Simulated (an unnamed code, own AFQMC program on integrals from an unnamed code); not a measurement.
# SiGeH2 (triplet): quantum Monte Carlo beside coupled cluster at scale of all distances = 1.277, cc-pVDZ

How near does AFQMC come to the top of the ladder for SiGeH2 (triplet)?

Program: unnamed code, Gaussian basis, and an in-house AFQMC program on its integrals; all values are calculated. Level of theory: cc-pVDZ, frozen cores. These are calculated values, not measurements.

Plan: PBE (unrestricted); r2SCAN (unrestricted); PBE0 (unrestricted); B3LYP (unrestricted); wB97M-V (unrestricted); B2PLYP (unrestricted); CCSD(T) on UHF; CCSDT(Q) on UHF; Phaseless AFQMC, CISD trial on UHF.

1 further run of the same task is left out (it didn't finish). Runs told in other sessions of the task aren't counted.

**1. What is computed**

The geometry derives from a PBE0/def2-TZVP stationary point (not a proven minimum). All distances are scaled together. No spin-orbit coupling is included. The filled d shell of Ge may be among the frozen orbitals whatever the setting's name suggests.

4 atoms, charge 0, spin multiplicity 3.

Atoms are counted from 1 here; the program's logs count them from 0.

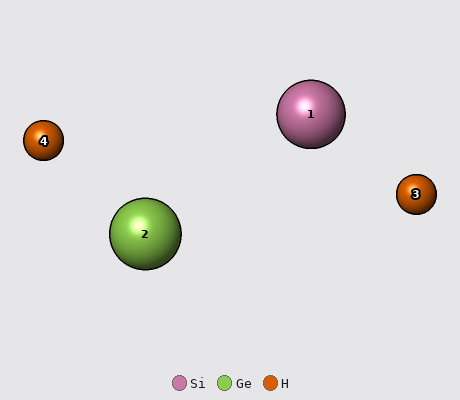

The structure; silicon pink, germanium green, hydrogen orange; atoms are numbered from 1 in the order of the file.

**2. PBE (unrestricted)**

in.yaml reads:

```yaml
crystal:
  periodic: [false, false, false]
  atoms:
    - {symbol: Si, position_ang: [0.000000, -0.178082, 2.134385]}
    - {symbol: Ge, position_ang: [0.000000, 0.072283, -0.845161]}
    - {symbol: H, position_ang: [0.000000, 1.619131, 2.845522]}
    - {symbol: H, position_ang: [0.000000, -1.866314, -1.409698]}
basis:
  gaussian: {orbitals: cc-pVDZ}
magnetization: {spin_polarized: true, initial_magnetization: 2}
hamiltonian: {xc: {name: PBE}}
output: {orbitals: {seedname: orbitals}}
```

Command:

```bash
$ dft run in.yaml --threads 1 --pin off --events-out ev --progress --plain --max-ram 1382MiB
```

Log:

```text
Functional definition: PBE
  name "PBE"
  cite "Perdew, Burke & Ernzerhof, Phys. Rev. Lett. 77, 3865 (1996) doi:10.1103/PhysRevLett.77.3865"
  parent pbe
  parameter kappa = 0.804
  parameter beta = 0.06672455060314922
  exchange = pbe_x(kappa = kappa, mu = beta*pi^2/3)
  correlation = pbe_c(beta = beta)
602 factors; integrals over basis functions are off by at most 1.6e-3 eV
mean field evaluation 1: about -64409.2591 eV, gradient 9.7e0 eV
mean field evaluation 2: about -64404.5503 eV, gradient 2.2e1 eV
mean field evaluation 4: about -64410.0935 eV, gradient 3.1e0 eV
mean field evaluation 8: about -64410.2166 eV, gradient 5.5e-2 eV
mean field evaluation 16: about -64410.2167 eV, gradient 2.0e-4 eV
mean field evaluation 32: about -64408.5225 eV, gradient 1.1e1 eV
mean field -64410.21666469 eV, -2367.0318036145 hartree, gradient 5.1e-5 eV, S^2 2.007678; 2 other end points of the search recorded, 0 dependent functions left out
reference -64410.21670113 eV, -2367.0318049535 hartree; 25, 23 occupied and 30, 32 virtual orbitals, 602 factors
Total energy: -64410.21670113 eV, -2367.0318049535 hartree
```

Wall time 1.8 s (1 thread of AMD EPYC 9R45 (Zen 5), shared host).

From the report: ⟨S²⟩ of the determinant 2.008 (pure triplet: 2.00).

**3. r2SCAN (unrestricted)**

Changes to in.yaml since step 2:

```diff
@@ -10,3 +10,2 @@
 magnetization: {spin_polarized: true, initial_magnetization: 2}
-hamiltonian: {xc: {name: PBE}}
-output: {orbitals: {seedname: orbitals}}
+hamiltonian: {xc: {name: r2SCAN}}
```

Same command.

Log:

```text
Functional definition: r2SCAN
  name "r2SCAN"
  cite "Furness, Kaplan, Ning, Perdew & Sun, J. Phys. Chem. Lett. 11, 8208 (2020) doi:10.1021/acs.jpclett.0c02405"
  cite "Furness, Kaplan, Ning, Perdew & Sun, J. Phys. Chem. Lett. 11, 9248 (2020) doi:10.1021/acs.jpclett.0c03077"
  parent r2scan
  parameter k0 = 0.174
  parameter k1 = 0.065
  parameter a1 = 4.9479
  exchange = r2scan_x(k0 = k0, k1 = k1, a1 = a1)
  correlation = r2scan_c
602 factors; integrals over basis functions are off by at most 1.6e-3 eV
mean field evaluation 1: about -64420.7597 eV, gradient 7.8e0 eV
mean field evaluation 2: about -64419.9958 eV, gradient 1.1e1 eV
mean field evaluation 4: about -64421.3246 eV, gradient 2.7e0 eV
mean field evaluation 8: about -64421.4235 eV, gradient 8.9e-2 eV
mean field evaluation 16: about -64421.4237 eV, gradient 1.7e-4 eV
mean field -64421.42367905 eV, -2367.4436537956 hartree, gradient 4.6e-5 eV, S^2 2.016879; 0 other end points of the search recorded, 0 dependent functions left out
reference -64421.42369056 eV, -2367.4436542187 hartree; 25, 23 occupied and 30, 32 virtual orbitals, 602 factors
Total energy: -64421.42369056 eV, -2367.4436542187 hartree
```

Wall time 2 s (1 thread of AMD EPYC 9R45 (Zen 5), shared host).

From the report: ⟨S²⟩ of the determinant 2.017 (pure triplet: 2.00).

**4. PBE0 (unrestricted)**

Changes to in.yaml since step 3:

```diff
@@ -10,2 +10,3 @@
 magnetization: {spin_polarized: true, initial_magnetization: 2}
-hamiltonian: {xc: {name: r2SCAN}}
+hamiltonian: {xc: {name: PBE0}}
+output: {orbitals: {seedname: orbitals}}
```

Same command.

Log:

```text
Functional definition: PBE0
  name "PBE0"
  cite "Adamo & Barone, J. Chem. Phys. 110, 6158 (1999) doi:10.1063/1.478522"
  cite "Perdew, Burke & Ernzerhof, Phys. Rev. Lett. 77, 3865 (1996) doi:10.1103/PhysRevLett.77.3865"
  parent pbe
  parameter a = 0.25
  parameter kappa = 0.804
  parameter beta = 0.06672455060314922
  exchange = (1 - a)*pbe_x(kappa = kappa, mu = beta*pi^2/3) + a*exact_x
  correlation = pbe_c(beta = beta)
602 factors; integrals over basis functions are off by at most 1.6e-3 eV
mean field evaluation 1: about -64411.4034 eV, gradient 7.2e0 eV
mean field evaluation 2: about -64411.3336 eV, gradient 7.7e0 eV
mean field evaluation 4: about -64411.9901 eV, gradient 9.4e-1 eV
mean field evaluation 8: about -64412.0135 eV, gradient 8.4e-2 eV
mean field evaluation 16: about -64412.0139 eV, gradient 1.4e-3 eV
mean field -64412.01392994 eV, -2367.0978518942 hartree, gradient 6.0e-5 eV, S^2 2.015784; 2 other end points of the search recorded, 0 dependent functions left out
reference -64412.01395738 eV, -2367.0978529026 hartree; 25, 23 occupied and 30, 32 virtual orbitals, 602 factors
Total energy: -64412.01395738 eV, -2367.0978529026 hartree
```

Run time: 1.4 s. Hardware: 1 thread of AMD EPYC 9R45 (Zen 5), shared host.

From the report: ⟨S²⟩ of the determinant 2.016 (pure triplet: 2.00).

**5. B3LYP (unrestricted)**

Changes to in.yaml since step 4:

```diff
@@ -10,3 +10,2 @@
 magnetization: {spin_polarized: true, initial_magnetization: 2}
-hamiltonian: {xc: {name: PBE0}}
-output: {orbitals: {seedname: orbitals}}
+hamiltonian: {xc: {name: B3LYP}}
```

Same command.

Log:

```text
Functional definition: B3LYP
  name "B3LYP"
  cite "Stephens, Devlin, Chabalowski & Frisch, J. Phys. Chem. 98, 11623 (1994) doi:10.1021/j100096a001"
  cite "Becke, Phys. Rev. A 38, 3098 (1988) doi:10.1103/PhysRevA.38.3098"
  cite "Lee, Yang & Parr, Phys. Rev. B 37, 785 (1988) doi:10.1103/PhysRevB.37.785"
  cite "Vosko, Wilk & Nusair, Can. J. Phys. 58, 1200 (1980) doi:10.1139/p80-159"
  parameter a0 = 0.2
  parameter ax = 0.72
  parameter ac = 0.81
  exchange = (1 - a0 - ax)*slater_x + ax*b88_x + a0*exact_x
  correlation = (1 - ac)*vwn_rpa_c + ac*lyp_c
602 factors; integrals over basis functions are off by at most 1.6e-3 eV
mean field evaluation 1: about -64423.8499 eV, gradient 8.1e0 eV
mean field evaluation 2: about -64423.4997 eV, gradient 9.7e0 eV
mean field evaluation 4: about -64424.5607 eV, gradient 1.4e0 eV
mean field evaluation 8: about -64424.5931 eV, gradient 4.6e-2 eV
mean field evaluation 16: about -64424.5932 eV, gradient 2.6e-4 eV
mean field -64424.59316590 eV, -2367.5601302891 hartree, gradient 3.9e-5 eV, S^2 2.009195; 2 other end points of the search recorded, 0 dependent functions left out
reference -64424.59340919 eV, -2367.5601392301 hartree; 25, 23 occupied and 30, 32 virtual orbitals, 602 factors
Total energy: -64424.59340919 eV, -2367.5601392301 hartree
```

It took 1.4 s on 1 thread of AMD EPYC 9R45 (Zen 5), shared host.

From the report: ⟨S²⟩ of the determinant 2.009 (pure triplet: 2.00).

**6. wB97M-V (unrestricted)**

Changes to in.yaml since step 5:

```diff
@@ -10,2 +10,3 @@
 magnetization: {spin_polarized: true, initial_magnetization: 2}
-hamiltonian: {xc: {name: B3LYP}}
+hamiltonian: {xc: {name: wB97M-V}}
+output: {orbitals: {seedname: orbitals}}
```

Same command.

Log:

```text
Functional definition: wB97M-V
  name "wB97M-V"
  cite "Mardirossian & Head-Gordon, J. Chem. Phys. 144, 214110 (2016) doi:10.1063/1.4952647"
  cite "Becke, J. Chem. Phys. 107, 8554 (1997) doi:10.1063/1.475007"
  cite "Vydrov & Van Voorhis, J. Chem. Phys. 133, 244103 (2010) doi:10.1063/1.3521275"
  # Of w^i u^j: cxij and so on, Table III.
  parameter omega = 0.3/bohr
  parameter cx = 0.15
  parameter cx01 = 1.007
  parameter cx10 = 0.259
  parameter css00 = 0.443
  parameter css04 = -1.437
  parameter css10 = -4.535
  parameter css20 = -3.390
  parameter css43 = 4.278
  parameter cos00 = 1.000
  parameter cos10 = 1.358
  parameter cos20 = 2.924
  parameter cos21 = -8.812
  parameter cos60 = -1.390
  parameter cos61 = 9.142
  parameter b = 6.0
  parameter c = 0.01
  gx(w, u) = 1 - cx + cx01*u + cx10*w
  gss(w, u) = css00 + css04*u^4 + css10*w + css20*w^2 + css43*w^4*u^3
  gos(w, u) = cos00 + cos10*w + (cos20 + cos21*u)*w^2 + (cos60 + cos61*u)*w^6
  exchange = spin_sum(e_x_unif_sr(omega)*gx(b97_w, b97_u_x)) + cx*exact_x_sr(omega) + exact_x_lr(omega)
  correlation = spin_sum(e_c_pw_mod_same_spin*gss(b97_w, b97_u_same))
      + integral(e_c_pw_mod_opposite_spin*gos(b97_w_opposite, b97_u_opposite)) + vv10(b, c)
602 factors; integrals over basis functions are off by at most 1.6e-3 eV
185 factors; integrals over basis functions are off by at most 1.4e-5 eV
mean field evaluation 1: about -64417.8395 eV, gradient 6.5e0 eV
mean field evaluation 2: about -64418.2977 eV, gradient 2.8e0 eV
mean field evaluation 4: about -64418.3713 eV, gradient 6.6e-1 eV
mean field evaluation 8: about -64418.3895 eV, gradient 9.4e-2 eV
mean field evaluation 16: about -64418.3901 eV, gradient 2.9e-3 eV
mean field evaluation 32: about -64418.3901 eV, gradient 2.2e-5 eV
mean field -64418.39013854 eV, -2367.3321732382 hartree, gradient 1.2e-5 eV, S^2 2.016237; 3 other end points of the search recorded, 0 dependent functions left out
reference -64418.39017492 eV, -2367.3321745753 hartree; 25, 23 occupied and 30, 32 virtual orbitals, 602 factors
Total energy: -64418.39017492 eV, -2367.3321745753 hartree
```

Wall time 7.5 s (1 thread of AMD EPYC 9R45 (Zen 5), shared host); peak memory 0.26 GiB.

From the report: ⟨S²⟩ of the determinant 2.016 (pure triplet: 2.00).

**7. B2PLYP (unrestricted)**

Changes to in.yaml since step 6:

```diff
@@ -10,3 +10,3 @@
 magnetization: {spin_polarized: true, initial_magnetization: 2}
-hamiltonian: {xc: {name: wB97M-V}}
-output: {orbitals: {seedname: orbitals}}
+hamiltonian: {xc: {name: B2PLYP}}
+correlation: {electrons: outside_noble_gas}
```

Same command.

Log:

```text
Functional definition: B2PLYP
  name "B2PLYP"
  cite "Grimme, J. Chem. Phys. 124, 034108 (2006) doi:10.1063/1.2148954"
  cite "Becke, Phys. Rev. A 38, 3098 (1988) doi:10.1103/PhysRevA.38.3098"
  cite "Lee, Yang & Parr, Phys. Rev. B 37, 785 (1988) doi:10.1103/PhysRevB.37.785"
  parameter a = 0.53
  parameter c = 0.27
  exchange = (1 - a)*b88_x + a*exact_x
  correlation = (1 - c)*lyp_c + c*(mp2_os + mp2_ss)
602 factors; integrals over basis functions are off by at most 1.6e-3 eV
mean field evaluation 1: about -64405.4784 eV, gradient 6.4e0 eV
mean field evaluation 2: about -64405.4831 eV, gradient 6.4e0 eV
mean field evaluation 4: about -64406.0212 eV, gradient 1.1e0 eV
mean field evaluation 8: about -64406.0416 eV, gradient 1.1e-1 eV
mean field evaluation 16: about -64406.0431 eV, gradient 9.6e-3 eV
mean field evaluation 32: about -64406.0431 eV, gradient 2.0e-5 eV
mean field -64406.04313592 eV, -2366.8784292610 hartree, gradient 9.1e-6 eV, S^2 2.025269; 4 other end points of the search recorded, 0 dependent functions left out
19 core orbitals not correlated: weight in the atoms' cores, before any rotation towards them, 1.000 or more for the frozen orbitals, at most 0.000 for the correlated occupied ones
reference -64406.04329017 eV, -2366.8784349295 hartree; 6, 4 occupied and 30, 32 virtual orbitals, 602 factors
second order -5.63207867 eV of doubles, -0.00000000 eV of singles
Total energy: -64407.56395141 eV, -2366.9343181994 hartree
```

It took 2.6 s on 1 thread of AMD EPYC 9R45 (Zen 5), shared host.

From the report: ⟨S²⟩ of the determinant 2.025 (pure triplet: 2.00).

**8. CCSD(T) on UHF**

Changes to in.yaml since step 7:

```diff
@@ -10,3 +10,2 @@
 magnetization: {spin_polarized: true, initial_magnetization: 2}
-hamiltonian: {xc: {name: B2PLYP}}
-correlation: {electrons: outside_noble_gas}
+correlation: {method: ccsd_t, electrons: outside_noble_gas, hamiltonian_folder: ham}
```

The command is unchanged.

Log:

```text
Functional definition: HF
  name "HF"
  cite "Fock, Z. Phys. 61, 126 (1930) doi:10.1007/BF01340294"
  parent pbe
  exchange = exact_x
  correlation = 0
602 factors; integrals over basis functions are off by at most 1.6e-3 eV
mean field evaluation 1: about -64360.9773 eV, gradient 6.6e0 eV
mean field evaluation 2: about -64360.9874 eV, gradient 6.6e0 eV
mean field evaluation 4: about -64361.7277 eV, gradient 1.1e0 eV
mean field evaluation 8: about -64361.7748 eV, gradient 2.6e-1 eV
mean field evaluation 16: about -64361.9124 eV, gradient 6.9e-4 eV
mean field evaluation 32: about -64361.7701 eV, gradient 7.6e-2 eV
mean field evaluation 64: about -64361.7908 eV, gradient 3.9e-1 eV
mean field evaluation 96: about -64361.1102 eV, gradient 1.3e0 eV
mean field evaluation 128: about -64361.9122 eV, gradient 5.5e-2 eV
mean field evaluation 160: about -64360.1746 eV, gradient 7.7e0 eV
mean field evaluation 192: about -64361.8505 eV, gradient 3.0e-1 eV
mean field evaluation 224: about -64361.1220 eV, gradient 5.1e-1 eV
mean field evaluation 256: about -64357.1470 eV, gradient 8.6e0 eV
mean field evaluation 288: about -64360.1902 eV, gradient 1.3e0 eV
mean field evaluation 320: about -64359.8814 eV, gradient 1.6e-3 eV
mean field evaluation 352: about -64361.1155 eV, gradient 7.1e-1 eV
mean field evaluation 384: about -64360.4048 eV, gradient 2.1e-1 eV
mean field evaluation 416: about -64360.6878 eV, gradient 1.3e-3 eV
mean field evaluation 448: about -64359.9679 eV, gradient 6.0e-4 eV
mean field evaluation 480: about -64359.3138 eV, gradient 1.2e0 eV
mean field evaluation 512: about -64360.0920 eV, gradient 2.1e-4 eV
mean field evaluation 544: about -64358.3747 eV, gradient 6.7e-1 eV
mean field evaluation 576: about -64361.1264 eV, gradient 1.3e-1 eV
mean field evaluation 608: about -64360.2540 eV, gradient 2.1e-2 eV
mean field evaluation 640: about -64359.8814 eV, gradient 2.0e-2 eV
mean field evaluation 672: about -64361.7713 eV, gradient 2.1e-4 eV
mean field -64361.91241473 eV, -2365.2566551701 hartree, gradient 3.2e-6 eV, S^2 2.093878; 26 other end points of the search recorded, 0 dependent functions left out
determinant -64361.91241473 eV, -2365.2566551701 hartree, with singles and doubles -64367.18973748 eV, -2365.4505932041 hartree
determinant -64361.85706488 eV, -2365.2546211007 hartree, with singles and doubles -64367.17656039 eV, -2365.4501089550 hartree
determinant -64361.77129287 eV, -2365.2514690375 hartree, with singles and doubles -64367.22041186 eV, -2365.4517204668 hartree
determinant -64361.15172608 eV, -2365.2287003779 hartree, with singles and doubles -64366.18229698 eV, -2365.4135704488 hartree
determinant -64361.12893822 eV, -2365.2278629395 hartree, with singles and doubles -64366.20593857 eV, -2365.4144392610 hartree
determinant -64361.12862595 eV, -2365.2278514637 hartree, with singles and doubles -64366.21512343 eV, -2365.4147767983 hartree
determinant -64360.68780564 eV, -2365.2116516161 hartree, with singles and doubles -64365.15947734 eV, -2365.3759825203 hartree
determinant -64360.61433877 eV, -2365.2089517586 hartree, with singles and doubles -64365.14800109 eV, -2365.3755607757 hartree
determinant -64360.41020329 eV, -2365.2014499180 hartree, with singles and doubles -64364.92442158 eV, -2365.3673443802 hartree
determinant -64360.25402752 eV, -2365.1957105642 hartree, with singles and doubles -64365.92417361 eV, -2365.4040845897 hartree
determinant -64360.12392623 eV, -2365.1909294301 hartree, with singles and doubles -64364.54828832 eV, -2365.3535217381 hartree
determinant -64360.09197988 eV, -2365.1897554233 hartree, with singles and doubles -64365.21975121 eV, -2365.3781975442 hartree
determinant -64359.96792327 eV, -2365.1851964272 hartree, with singles and doubles -64365.12602208 eV, -2365.3747530619 hartree
determinant -64359.88144954 eV, -2365.1820185759 hartree, with singles and doubles -64365.03906120 eV, -2365.3715573087 hartree
determinant -64361.91241473 eV, -2365.2566551701 hartree, with singles and doubles -64367.20354578 eV, -2365.4511006497 hartree
determinant -64361.85706488 eV, -2365.2546211007 hartree, with singles and doubles -64367.19394416 eV, -2365.4507477968 hartree
determinant -64361.77129287 eV, -2365.2514690375 hartree, with singles and doubles -64367.22026689 eV, -2365.4517151391 hartree
19 core orbitals not correlated: weight in the atoms' cores, before any rotation towards them, 1.000 or more for the frozen orbitals, at most 0.000 for the correlated occupied ones
reference -64361.77129287 eV, -2365.2514690374 hartree; 6, 4 occupied and 30, 32 virtual orbitals, 602 factors
second order -4.13649550 eV of doubles, -0.00000000 eV of singles
cycle   1  -4.85429648 eV  change   -9.3e-1 eV  update   1.1e-1
cycle   2  -5.38567619 eV  change   -5.3e-1 eV  update   5.2e-2
cycle   3  -5.43535371 eV  change   -5.0e-2 eV  update   1.9e-2
cycle   4  -5.44469075 eV  change   -9.3e-3 eV  update   8.9e-3
cycle   5  -5.44911886 eV  change   -4.4e-3 eV  update   5.4e-3
cycle   6  -5.44649347 eV  change    2.6e-3 eV  update   2.9e-3
cycle   7  -5.44921173 eV  change   -2.7e-3 eV  update   1.7e-3
cycle   8  -5.44960811 eV  change   -4.0e-4 eV  update   1.1e-3
cycle   9  -5.44837022 eV  change    1.2e-3 eV  update   6.7e-4
cycle  10  -5.44901406 eV  change   -6.4e-4 eV  update   3.3e-4
cycle  11  -5.44898182 eV  change    3.2e-5 eV  update   1.9e-4
cycle  12  -5.44905127 eV  change   -6.9e-5 eV  update   1.2e-4
cycle  13  -5.44891347 eV  change    1.4e-4 eV  update   7.2e-5
cycle  14  -5.44894939 eV  change   -3.6e-5 eV  update   3.3e-5
cycle  15  -5.44897440 eV  change   -2.5e-5 eV  update   1.4e-5
cycle  16  -5.44897390 eV  change    5.0e-7 eV  update   6.1e-6
perturbative correction -0.26117818 eV, -0.0095981212 hartree
WARN: these amplitudes may be one of several solutions (largest doubles amplitude 0.12, level shift 1.06 eV)
Total energy: -64367.48144495 eV, -2365.4613132561 hartree
```

It took 16 s on 1 thread of AMD EPYC 9R45 (Zen 5), shared host.

From the report: ⟨S²⟩ of the determinant 2.081 (pure triplet: 2.00); correlation -5.7102 eV; T1 0.034; largest double amplitude 0.12. The report flags that the cluster equations may have other roots.

This run also writes the integrals to the folder ham.

[end of part 1 of 2]
